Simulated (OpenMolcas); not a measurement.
# Run report: V⁴⁺, multiconfigurational calculation

- system: V⁴⁺, among 8 point charges of −1.5 e at 1.86 Å, cube (Oh), whose field is part of the energies.
- method: state-averaged SS-CASPT2, IPEA shift 0.25, imaginary shift 0.1 hartree, closed shells 3s 3p correlated, active space 1 electron in the shell 3d, basis ANO-RCC-VDZP, DKH2 scalar Hamiltonian, spin-orbit coupling by RASSI with atomic mean-field integrals (OpenMolcas)

Input:
```
&GATEWAY
Coord
1

V 0.0 0.0 0.0
Basis=ANO-RCC-VDZP
Group=XYZ
NoMove
AngMom=0.0 0.0 0.0
AMFI
XField
4 Angstrom 0
1.073872 1.073872 1.073872 -1.500000
1.073872 1.073872 -1.073872 -1.500000
1.073872 -1.073872 1.073872 -1.500000
1.073872 -1.073872 -1.073872 -1.500000
&SEWARD
&RASSCF
FileOrb=start.orb
Symmetry=1
Spin=2
nActEl=1 0 0
Inactive=3 6
Ras2=5 0
CIRoot=5 5 1
SDav=5
CIMx=300
Iter=120 100
PrWF=0.3
OrbListing=Nothing
MaxOrb=0
>>> COPY $Project.JobIph JOB001
&RASSI
NrOfJobIphs=1 5
1 2 3 4 5
IphNames
JOB001
EJob
SpinOrbit
DIPRint=1.0
SOCoupling=1000.0
Subsets=2
Property=9
'ANGMOM' 1 'ANGMOM' 2 'ANGMOM' 3 'MLTPL  1' 1 'MLTPL  1' 2 'MLTPL  1' 3
'AMFI' 1 'AMFI' 2 'AMFI' 3
SOProperty=3
'ANGMOM' 1 'ANGMOM' 2 'ANGMOM' 3
>>> COPY JOB001 $Project.JobIph
&CASPT2
Multistate=5 1 2 3 4 5
NoMult
Frozen=2 3
IPEA=0.25
Imaginary=0.1
MaxIter=60
WThr=0.0 0.3 0.05
PrWF=0.5
NoMix
```

The file start.orb holds starting orbitals from an earlier step. A driver script formed the levels outside the program, from RASSI's spin-orbit matrix and the CASPT2 energies (for multi-state variants, the effective Hamiltonian), averaged over the components of each term or state. The log and the time are those of the CASPT2 step.

Command:
```bash
OMP_NUM_THREADS=1 MOLCAS_MEM=1689 MOLCAS_PROJECT=a pymolcas a.inp > a.log  # once for each step of the input, in one work folder
```

The program's output (extracts):
```
--- CASPT2 ---
Orbital specifications:
      -----------------------

      Symmetry species                           1   2
                                                ag  au
      Frozen orbitals                            2   3
      Inactive orbitals                          1   3
      Active orbitals                            5   0
      Secondary orbitals                         7  13
      Deleted orbitals                           0   0
      Number of basis functions                 15  19
Type of calculation                        SS-CASPT2
      Fock operator                              state-specific
      IPEA shift                                 0.25
      Real shift                                 0.00
      Imaginary shift                            0.10
      The input orbitals will be transformed to quasi-canonical
Reference energy:        -958.3553508017
      E2 (Non-variational):      -0.1942527080
      Shift correction:          -0.0000674285
      E2 (Variational):          -0.1943201365
      Total energy:            -958.5496709382
      Residual norm:              0.0000002524
      Reference weight:           0.96601
      Contributions to the CASPT2 correlation energy
      Active & Virtual Only:         -0.0000000000
      One Inactive Excited:          -0.0367962204
      Two Inactive Excited:          -0.1574564876
Reference energy:        -958.3553508017
      E2 (Non-variational):      -0.1943310902
      Shift correction:          -0.0000675867
      E2 (Variational):          -0.1943986769
      Total energy:            -958.5497494786
      Residual norm:              0.0000002654
      Reference weight:           0.96598
      Contributions to the CASPT2 correlation energy
      Active & Virtual Only:         -0.0000000000
      One Inactive Excited:          -0.0368771654
      Two Inactive Excited:          -0.1574539248
::    CASPT2 Root  1     Total energy:   -958.54967094
::    CASPT2 Root  2     Total energy:   -958.54974948
::    CASPT2 Root  3     Total energy:   -958.53190819
::    CASPT2 Root  4     Total energy:   -958.53190819
::    CASPT2 Root  5     Total energy:   -958.53190875
```

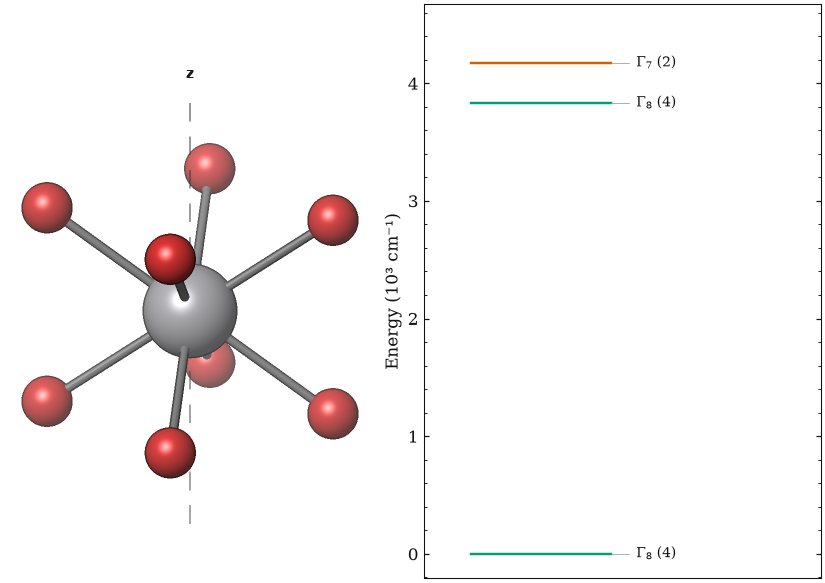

Figure 1. V⁴⁺ (3d) among 8 point charges of −1.5 e at 1.86 Å, arranged as: cube (Oh), with its levels. Labels give the representation in O, Td, D4 or D3 as the site allows (double group for half-integer spin) where it could be assigned and, in brackets, the degeneracy; spin-free states, where drawn, share the zero of the spin-orbit levels. The ground level is Γ₈, 4-fold degenerate, 100 % from states of spin multiplicity 2. The next level lies at 3,830 cm⁻¹ (Γ₈).

Summary:

- outcome: converged
- energy of the lowest spin-free term: −958.54971 hartree
- energy of the lowest spin-orbit level: −958.54981 hartree
- CASPT2 correlation energy: −0.1944 hartree
- largest spread among components of a term: 17.2 cm⁻¹
- lowest reference weight: 0.966
- hardware: 1 CPU thread, shared host

Remarks:

To bear in mind: orbital doublet at a regular site, Jahn-Teller distortion not allowed for; point charges lack covalency, field too small at true ligand charges.

Timing: the OpenMolcas run behind this took 0.42 s on one thread (processor not recorded).
